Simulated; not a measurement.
The system is Eu2BBrN2, space group R-3m.

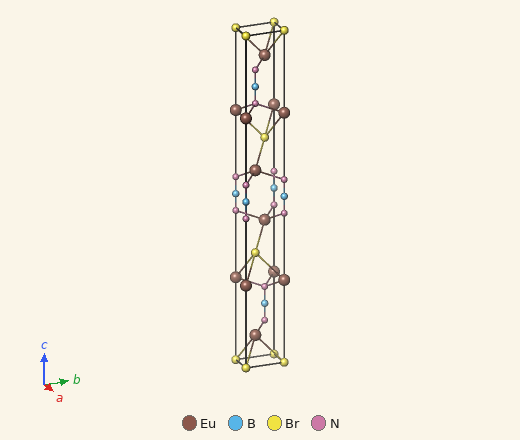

The structure (europium brown, boron blue, bromine yellow, nitrogen pink). Bonds to atoms that aren't drawn are left out. Some periodic images of atoms are drawn too.

The structure is trigonal, space group R-3m (No. 166). The conventional cell has a = 4.060 Å, b = 4.060 Å, c = 26.746 Å, α = 90.00°, β = 90.00°, γ = 120.00°. Eu has 3 N at 2.48 Å and 3 B at 3.20 Å and 3 Br at 3.27 Å nearest. Nearest to B lie 2 N at 1.35 Å and 6 Eu at 3.20 Å. Nearest to Br lie 6 Eu at 3.27 Å. N has 1 B at 1.35 Å and 3 Eu at 2.48 Å nearest. Farther neighbours and most contacts between anions are not listed.

```xyz
6
Lattice="2.0298 1.1719 8.9154 -2.0298 1.1719 8.9154 0.0000 -2.3438 8.9154" Properties=species:S:1:pos:R:3 pbc="T T T"
Eu    0.0000    0.0000    6.6376
Eu    0.0000    0.0000   20.1086
B     0.0000    0.0000   13.3731
Br    0.0000    0.0000    0.0000
N     0.0000    0.0000   12.0186
N     0.0000    0.0000   14.7275
```

Level of theory: PBEsol with U = 6 eV on Eu f; plane-wave spin-polarised DFT, collinear, default PAW files, self-consistent single point. Run with cutoff 420 eV, 10×10×10 k-mesh, Fermi-Dirac occupations, smearing width 0.05 eV, initial order ferro ++, supercell matrix ([1, 0, 0], [0, 1, 0], [0, 0, 1]), start orbitals atoms, PAW set soft 2, starting moments 7 7 0 0 0 0 μB. The run is spin-polarised. Functional: PBEsol with U = 6 eV on Eu f. The cell is a computed entry of a database, at its computed volume; whether it is the phase that this substance takes at low temperature was not checked, so the results belong to this structure alone. The 4f shell is half filled, so it carries no orbital moment to first order.

Q: What does the calculation give for the site moment?

By Hund's rule a half-filled 4f shell holds seven parallel spins, so Eu carries about 7 μB. The site moments add up to 13.38 μB, near the cell's 14.00 μB; the rest lies between the atoms. Symmetry leaves 4 kinds of site among the 6 atoms, and equivalent atoms carry values of equal size. Of the site moment by atom, the largest in size is 6.73 μB, on Eu1.

Site moment by atom:

| atom | site moment (μB) |
| --- | --- |
| Eu1 | 6.73 |
| Eu2 | 6.73 |
| B3 | 0.00 |
| Br4 | -0.01 |
| N5 | -0.03 |
| N6 | -0.03 |

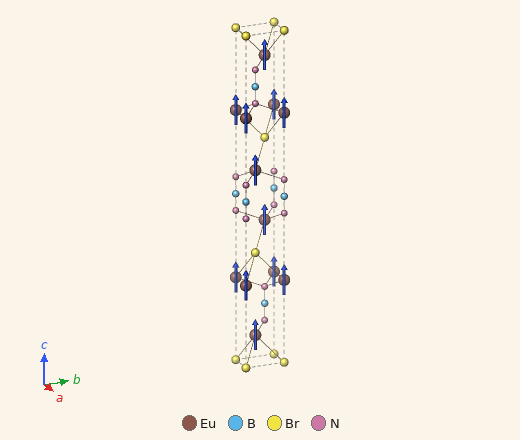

Site moment as arrows, the longest 6.73 μB. Up and down stand for the sign. Arrows give size and sign along the axis of quantisation, drawn up and down the page.

Measured cost: 41 s on 4 threads of AMD EPYC 7R13 (Zen 3), shared host (SCF, PBEsol+U, spin-polarised, Eu2BBrN2, 6 atoms, k-mesh 10×10×10, cutoff 420 eV).

[Logs and program files are shortened in this print: banners, set-up blocks, solver, clock and traceback lines can be left out without a mark of their own.]

[Logs are printed without paths, hosts, clocks, repeated set-up lines and the standing remarks that a program may print on its own settings, such as how far it seeks lower states.]

[Hosts, paths, dates, database ids (printed as entryN), source tags and the programs' standing remarks are cut or masked in the printed files.]

[Where a cell is said to come from a database of computed structures, the database is the Materials Project.]
